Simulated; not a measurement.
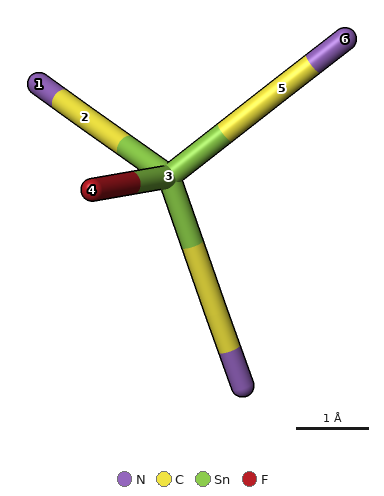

The input geometry (stick view, seen at a tilt; atoms are numbered from 1 in the order of the input). Sticks mark near contacts. Bond lengths as drawn: C–N 1.15 Å, C–Sn 2.07 Å and F–Sn 1.89 Å.

## Molecular dynamics, with input and output: C3FN3Sn (part 1 of 2)

- system: C3FN3Sn
- method: RKS r2SCAN/def2-SVP

The geometry comes from this level: PBE0-D4/def2-TZVP. Figures and captions count atoms from 1; the log counts them from 0 in places.

What the program printed:
```
Functional definition: r2SCAN
  name "r2SCAN"
  cite "Furness, Kaplan, Ning, Perdew & Sun, J. Phys. Chem. Lett. 11, 8208 (2020) doi:10.1021/acs.jpclett.0c02405"
  cite "Furness, Kaplan, Ning, Perdew & Sun, J. Phys. Chem. Lett. 11, 9248 (2020) doi:10.1021/acs.jpclett.0c03077"
  parent r2scan
  parameter k0 = 0.174
  parameter k1 = 0.065
  parameter a1 = 4.9479
  exchange = r2scan_x(k0 = k0, k1 = k1, a1 = a1)
  correlation = r2scan_c
1429 factors; their error is unknown
mean field evaluation 1: about -16102.5838 eV, gradient 7.5e1 eV
mean field evaluation 2: about -16022.4526 eV, gradient 2.0e2 eV
mean field evaluation 4: about -16115.0373 eV, gradient 1.7e1 eV
mean field evaluation 8: about -16115.6055 eV, gradient 5.7e-2 eV
mean field evaluation 16: about -16115.5588 eV, gradient 6.0e-5 eV
mean field -16115.55882561 eV, -592.2358633231 hartree, gradient 6.0e-5 eV, S^2 0.000000; 0 other end points of the search recorded, 0 dependent functions left out
the calculation of the forces begins
reference -16115.55883492 eV, -592.2358636651 hartree; 35, 35 occupied and 89, 89 virtual orbitals, 1429 factors
md step     0: t =     0.00 fs  T =  1000.0 K  F+E_penalty+E_count = -16115.55882561 eV  E_kin = 0.775560 eV  conserved = -16114.78326562 eV  (29 SCF iters)
these checks for a lower state are left out or cut short: starts, cluster_reference, orbital_swaps, neighbouring_geometries, increment
1429 factors; their error is unknown
mean field -16115.53649680 eV, -592.2350427543 hartree, gradient 7.8e-6 eV, S^2 0.000000; 0 other end points of the search recorded, 0 dependent functions left out
the calculation of the forces begins
reference -16115.53650610 eV, -592.2350430964 hartree; 35, 35 occupied and 89, 89 virtual orbitals, 1429 factors
md step     1: t =     0.50 fs  T =   971.5 K  F+E_penalty+E_count = -16115.53649680 eV  E_kin = 0.753468 eV  conserved = -16114.78302846 eV  (34 SCF iters)
[... from here on the SCF iterations and repeated set-up lines of each step are left out, up to the last step ...]
md step     2: t =     1.00 fs  T =   908.9 K  F+E_penalty+E_count = -16115.48735535 eV  E_kin = 0.704941 eV  conserved = -16114.78241411 eV  (34 SCF iters)
md step     3: t =     1.50 fs  T =   824.6 K  F+E_penalty+E_count = -16115.42110090 eV  E_kin = 0.639536 eV  conserved = -16114.78156540 eV  (35 SCF iters)
md step     4: t =     2.00 fs  T =   735.4 K  F+E_penalty+E_count = -16115.35105354 eV  E_kin = 0.570363 eV  conserved = -16114.78069034 eV  (35 SCF iters)
md step     5: t =     2.50 fs  T =   658.8 K  F+E_penalty+E_count = -16115.29090875 eV  E_kin = 0.510900 eV  conserved = -16114.78000838 eV  (35 SCF iters)
md step     6: t =     3.00 fs  T =   608.2 K  F+E_penalty+E_count = -16115.25135114 eV  E_kin = 0.471673 eV  conserved = -16114.77967820 eV  (35 SCF iters)
md step     7: t =     3.50 fs  T =   590.3 K  F+E_penalty+E_count = -16115.23759817 eV  E_kin = 0.457851 eV  conserved = -16114.77974699 eV  (35 SCF iters)
md step     8: t =     4.00 fs  T =   604.1 K  F+E_penalty+E_count = -16115.24864453 eV  E_kin = 0.468502 eV  conserved = -16114.78014280 eV  (35 SCF iters)
md step     9: t =     4.50 fs  T =   641.6 K  F+E_penalty+E_count = -16115.27831290 eV  E_kin = 0.497596 eV  conserved = -16114.78071651 eV  (35 SCF iters)
md step    10: t =     5.00 fs  T =   691.4 K  F+E_penalty+E_count = -16115.31749952 eV  E_kin = 0.536191 eV  conserved = -16114.78130880 eV  (35 SCF iters)
md step    11: t =     5.50 fs  T =   741.2 K  F+E_penalty+E_count = -16115.35664032 eV  E_kin = 0.574839 eV  conserved = -16114.78180160 eV  (35 SCF iters)
md step    12: t =     6.00 fs  T =   780.7 K  F+E_penalty+E_count = -16115.38759860 eV  E_kin = 0.605461 eV  conserved = -16114.78213784 eV  (35 SCF iters)
md step    13: t =     6.50 fs  T =   802.4 K  F+E_penalty+E_count = -16115.40464541 eV  E_kin = 0.622331 eV  conserved = -16114.78231393 eV  (35 SCF iters)
md step    14: t =     7.00 fs  T =   802.4 K  F+E_penalty+E_count = -16115.40463205 eV  E_kin = 0.622279 eV  conserved = -16114.78235264 eV  (34 SCF iters)
md step    15: t =     7.50 fs  T =   779.4 K  F+E_penalty+E_count = -16115.38673653 eV  E_kin = 0.604463 eV  conserved = -16114.78227383 eV  (34 SCF iters)
md step    16: t =     8.00 fs  T =   735.1 K  F+E_penalty+E_count = -16115.35219480 eV  E_kin = 0.570113 eV  conserved = -16114.78208153 eV  (33 SCF iters)
md step    17: t =     8.50 fs  T =   673.6 K  F+E_penalty+E_count = -16115.30421994 eV  E_kin = 0.522452 eV  conserved = -16114.78176817 eV  (35 SCF iters)
md step    18: t =     9.00 fs  T =   601.8 K  F+E_penalty+E_count = -16115.24805403 eV  E_kin = 0.466722 eV  conserved = -16114.78133233 eV  (35 SCF iters)
md step    19: t =     9.50 fs  T =   528.8 K  F+E_penalty+E_count = -16115.19089913 eV  E_kin = 0.410098 eV  conserved = -16114.78080080 eV  (35 SCF iters)
md step    20: t =    10.00 fs  T =   465.7 K  F+E_penalty+E_count = -16115.14139319 eV  E_kin = 0.361144 eV  conserved = -16114.78024893 eV  (35 SCF iters)
md step    21: t =    10.50 fs  T =   423.6 K  F+E_penalty+E_count = -16115.10835203 eV  E_kin = 0.328550 eV  conserved = -16114.77980179 eV  (35 SCF iters)
md step    22: t =    11.00 fs  T =   411.6 K  F+E_penalty+E_count = -16115.09880708 eV  E_kin = 0.319206 eV  conserved = -16114.77960137 eV  (36 SCF iters)
md step    23: t =    11.50 fs  T =   433.3 K  F+E_penalty+E_count = -16115.11583792 eV  E_kin = 0.336086 eV  conserved = -16114.77975215 eV  (36 SCF iters)
md step    24: t =    12.00 fs  T =   485.8 K  F+E_penalty+E_count = -16115.15701268 eV  E_kin = 0.376742 eV  conserved = -16114.78027086 eV  (36 SCF iters)
md step    25: t =    12.50 fs  T =   558.5 K  F+E_penalty+E_count = -16115.21418561 eV  E_kin = 0.433121 eV  conserved = -16114.78106480 eV  (36 SCF iters)
md step    26: t =    13.00 fs  T =   635.7 K  F+E_penalty+E_count = -16115.27495528 eV  E_kin = 0.493000 eV  conserved = -16114.78195515 eV  (36 SCF iters)
md step    27: t =    13.50 fs  T =   699.8 K  F+E_penalty+E_count = -16115.32544055 eV  E_kin = 0.542709 eV  conserved = -16114.78273116 eV  (36 SCF iters)
md step    28: t =    14.00 fs  T =   735.4 K  F+E_penalty+E_count = -16115.35355554 eV  E_kin = 0.570346 eV  conserved = -16114.78320959 eV  (35 SCF iters)
md step    29: t =    14.50 fs  T =   733.1 K  F+E_penalty+E_count = -16115.35187543 eV  E_kin = 0.568599 eV  conserved = -16114.78327651 eV  (35 SCF iters)
these checks for a lower state are left out or cut short: starts, cluster_reference, orbital_swaps, neighbouring_geometries, increment
1429 factors; their error is unknown
mean field -16115.31941678 eV, -592.2270652110 hartree, gradient 7.3e-6 eV, S^2 0.000000; 0 other end points of the search recorded, 0 dependent functions left out
the calculation of the forces begins
reference -16115.31942619 eV, -592.2270655568 hartree; 35, 35 occupied and 89, 89 virtual orbitals, 1429 factors
1429 factors; their error is unknown
mean field evaluation 256: about -16115.0880 eV, gradient 1.1e1 eV
mean field -16115.31941678 eV, -592.2270652110 hartree, gradient 7.5e-6 eV, S^2 0.000000; 1 other end points of the search recorded, 0 dependent functions left out
the calculation of the forces begins
reference -16115.31942619 eV, -592.2270655568 hartree; 35, 35 occupied and 89, 89 virtual orbitals, 1429 factors
md step    30: t =    15.00 fs  T =   691.8 K  F+E_penalty+E_count = -16115.31941678 eV  E_kin = 0.536506 eV  conserved = -16114.78291106 eV  (34 SCF iters)
```

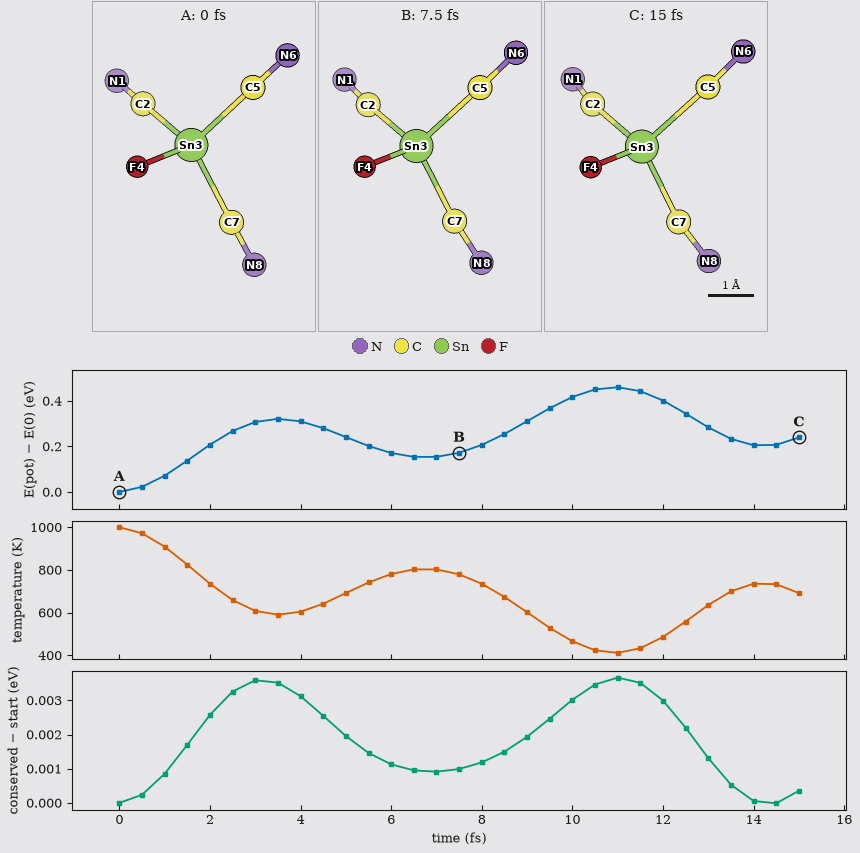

Frames of the molecular dynamics (ball-and-stick, seen at a tilt) above the curves, on which the letters mark them. The trajectory kept here has 31 frames over 15 fs. The temperature starts at 1000 K, ranges from 412 to 1000 K and averages 600 K over the second half. The potential energy ends 0.239 eV above its first value. The conserved quantity stays within 0.0037 eV. After an unweighted best fit of the last frame on the first, the root-mean-square displacement is 0.10 Å.

```
Total energy: -16115.31942619 eV, -592.2270655568 hartree
Atom 0 at     2.397730     0.208711     2.009343 Å, force     1.971720     0.196998     2.372210 eV/Å
Atom 1 at     1.706970     0.126840     1.104828 Å, force    -2.167267    -0.087225    -2.405042 eV/Å
Atom 2 at     0.197708    -0.010477    -0.347514 Å, force    -0.453281     2.400557     0.554969 eV/Å
Atom 3 at     0.956301     0.184220    -2.062374 Å, force     0.471023     0.056607    -0.833427 eV/Å
Atom 4 at    -1.255303     1.668957    -0.254183 Å, force     1.560850    -1.859238     0.174848 eV/Å
Atom 5 at    -1.973774     2.531500     0.035188 Å, force    -0.520054     0.612015     0.018614 eV/Å
Atom 6 at    -0.691384    -1.809637    -0.263468 Å, force    -0.867882    -1.060446     0.130064 eV/Å
Atom 7 at    -1.398226    -2.728907    -0.176078 Å, force     0.004891    -0.259269    -0.012236 eV/Å
Dipole moment:     0.127625    -0.170399    -0.100592 e Å
```

Trajectory as extended XYZ (Å, eV, eV/Å), 31 frames, from step=0 to step=30:
```
8
Properties=species:S:1:pos:R:3:forces:R:3 step=0 time_fs=0.0 energy=-16115.55883 temperature=1000.0
N     2.4711    0.1975    1.9181    1.2136   0.0937   1.1910
C     1.6586    0.1353    1.1055   -0.9993  -0.0782  -0.9422
Sn    0.1737    0.0200   -0.3345   -0.2519  -0.0420   0.5085
F     1.0079    0.1593   -2.0198    0.4195   0.0701  -0.8473
C    -1.1629    1.5943   -0.1702    0.8823  -1.0507  -0.0916
N    -1.9100    2.4630   -0.0628   -1.1011   1.2904   0.1444
C    -0.7999   -1.8075   -0.2718    0.6403   1.2166  -0.0240
N    -1.3464   -2.8190   -0.2204   -0.8033  -1.4998   0.0612
8
Properties=species:S:1:pos:R:3:forces:R:3 step=1 time_fs=0.5 energy=-16115.53650 temperature=971.5
N     2.4649    0.1977    1.9177    2.2638   0.1757   2.2566
C     1.6641    0.1351    1.1089   -2.1342  -0.1590  -2.0839
Sn    0.1746    0.0186   -0.3352   -0.2032   0.1841   0.6650
F     1.0048    0.1599   -2.0186    0.4699   0.0794  -0.9400
C    -1.1666    1.5977   -0.1738    1.0457  -1.2377  -0.1048
N    -1.9123    2.4654   -0.0592   -1.1909   1.3947   0.1613
C    -0.7926   -1.8014   -0.2720   -0.0700  -0.0833   0.0428
N    -1.3497   -2.8187   -0.2187   -0.1809  -0.3540   0.0030
8
Properties=species:S:1:pos:R:3:forces:R:3 step=2 time_fs=1.0 energy=-16115.48735 temperature=908.9
N     2.4590    0.1978    1.9176    3.2537   0.2562   3.2821
C     1.6693    0.1349    1.1118   -3.1988  -0.2376  -3.1760
Sn    0.1756    0.0173   -0.3359   -0.1544   0.4087   0.8091
F     1.0019    0.1605   -2.0176    0.5188   0.0887  -1.0306
C    -1.1702    1.6007   -0.1773    1.1441  -1.3493  -0.1096
N    -1.9147    2.4681   -0.0555   -1.2219   1.4306   0.1704
C    -0.7853   -1.7952   -0.2721   -0.7598  -1.3177   0.1094
N    -1.3530   -2.8184   -0.2171    0.4182   0.7204  -0.0549
8
Properties=species:S:1:pos:R:3:forces:R:3 step=3 time_fs=1.5 energy=-16115.42110 temperature=824.6
N     2.4538    0.1980    1.9181    4.1051   0.3285   4.1856
C     1.6737    0.1346    1.1141   -4.1117  -0.3073  -4.1333
Sn    0.1765    0.0159   -0.3366   -0.1106   0.6269   0.9373
F     0.9990    0.1612   -2.0166    0.5659   0.0979  -1.1186
C    -1.1735    1.6035   -0.1809    1.1741  -1.3814  -0.1037
N    -1.9173    2.4709   -0.0518   -1.1904   1.3938   0.1695
C    -0.7782   -1.7893   -0.2723   -1.3998  -2.4375   0.1727
N    -1.3562   -2.8179   -0.2154    0.9674   1.6791  -0.1094
8
Properties=species:S:1:pos:R:3:forces:R:3 step=4 time_fs=2.0 energy=-16115.35105 temperature=735.4
N     2.4492    0.1983    1.9193    4.7393   0.3858   4.8816
C     1.6774    0.1343    1.1156   -4.7915  -0.3610  -4.8678
Sn    0.1775    0.0145   -0.3373   -0.0770   0.8336   1.0467
F     0.9961    0.1618   -2.0158    0.6106   0.1068  -1.2033
C    -1.1766    1.6061   -0.1844    1.1363  -1.3349  -0.0856
N    -1.9201    2.4741   -0.0481   -1.0972   1.2850   0.1567
C    -0.7714   -1.7839   -0.2724   -1.9690  -3.4102   0.2300
N    -1.3592   -2.8172   -0.2138    1.4484   2.4949  -0.1584
8
Properties=species:S:1:pos:R:3:forces:R:3 step=5 time_fs=2.5 energy=-16115.29091 temperature=658.8
N     2.4455    0.1986    1.9214    5.0914   0.4214   5.2952
C     1.6801    0.1339    1.1160   -5.1713  -0.3920  -5.3027
Sn    0.1784    0.0132   -0.3380   -0.0582   1.0240   1.1353
F     0.9934    0.1625   -2.0151    0.6527   0.1153  -1.2840
C    -1.1795    1.6083   -0.1880    1.0358  -1.2156  -0.0546
N    -1.9232    2.4774   -0.0444   -0.9471   1.1094   0.1313
C    -0.7649   -1.7792   -0.2724   -2.4532  -4.2158   0.2798
N    -1.3620   -2.8161   -0.2122    1.8499   3.1533  -0.2004
8
Properties=species:S:1:pos:R:3:forces:R:3 step=6 time_fs=3.0 energy=-16115.25135 temperature=608.2
N     2.4426    0.1990    1.9243    5.1239   0.4308   5.3778
C     1.6818    0.1334    1.1155   -5.2129  -0.3957  -5.3885
Sn    0.1793    0.0119   -0.3386   -0.0579   1.1939   1.2019
F     0.9907    0.1631   -2.0146    0.6917   0.1231  -1.3600
C    -1.1821    1.6104   -0.1916    0.8813  -1.0339  -0.0107
N    -1.9263    2.4810   -0.0406   -0.7481   0.8766   0.0933
C    -0.7590   -1.7753   -0.2724   -2.8430  -4.8430   0.3207
N    -1.3645   -2.8144   -0.2107    2.1650   3.6482  -0.2345
8
Properties=species:S:1:pos:R:3:forces:R:3 step=7 time_fs=3.5 energy=-16115.23760 temperature=590.3
N     2.4406    0.1995    1.9282    4.8357   0.4123   5.1174
C     1.6824    0.1328    1.1138   -4.9149  -0.3705  -5.1133
Sn    0.1803    0.0106   -0.3392   -0.0788   1.3396   1.2459
F     0.9881    0.1638   -2.0143    0.7271   0.1302  -1.4306
C    -1.1846    1.6122   -0.1953    0.6845  -0.8031   0.0448
N    -1.9297    2.4847   -0.0369   -0.5111   0.5990   0.0437
C    -0.7536   -1.7724   -0.2724   -3.1322  -5.2859   0.3521
N    -1.3666   -2.8121   -0.2091    2.3898   3.9784  -0.2599
8
Properties=species:S:1:pos:R:3:forces:R:3 step=8 time_fs=4.0 energy=-16115.24864 temperature=604.1
N     2.4395    0.2000    1.9330    4.2620   0.3674   4.5417
C     1.6820    0.1322    1.1111   -4.3135  -0.3179  -4.5057
Sn    0.1812    0.0093   -0.3398   -0.1226   1.4584   1.2679
F     0.9856    0.1645   -2.0142    0.7588   0.1365  -1.4951
C    -1.1870    1.6138   -0.1989    0.4585  -0.5390   0.1102
N    -1.9331    2.4885   -0.0331   -0.2487   0.2913  -0.0159
C    -0.7488   -1.7706   -0.2722   -3.3161  -5.5415   0.3730
N    -1.3683   -2.8091   -0.2077    2.5215   4.1448  -0.2760
8
Properties=species:S:1:pos:R:3:forces:R:3 step=9 time_fs=4.5 energy=-16115.27831 temperature=641.6
N     2.4390    0.2006    1.9385    3.4665   0.3007   3.7110
C     1.6808    0.1315    1.1075   -3.4741  -0.2425  -3.6278
Sn    0.1821    0.0081   -0.3403   -0.1892   1.5489   1.2692
F     0.9832    0.1652   -2.0142    0.7863   0.1417  -1.5529
C    -1.1892    1.6154   -0.2024    0.2175  -0.2576   0.1830
N    -1.9365    2.4923   -0.0293    0.0261  -0.0314  -0.0830
C    -0.7447   -1.7699   -0.2720   -3.3910  -5.6084   0.3828
N    -1.3696   -2.8053   -0.2062    2.5578   4.1486  -0.2824
```

Cost: the run behind this (8 atoms in its input) took 96 s on 4 threads of Arm Neoverse V1. Launch command: `dft run in.yaml --threads 4 --pin off --events-out ev --progress --plain --max-ram 11315MiB`. The host was shared, and the program was a development build.
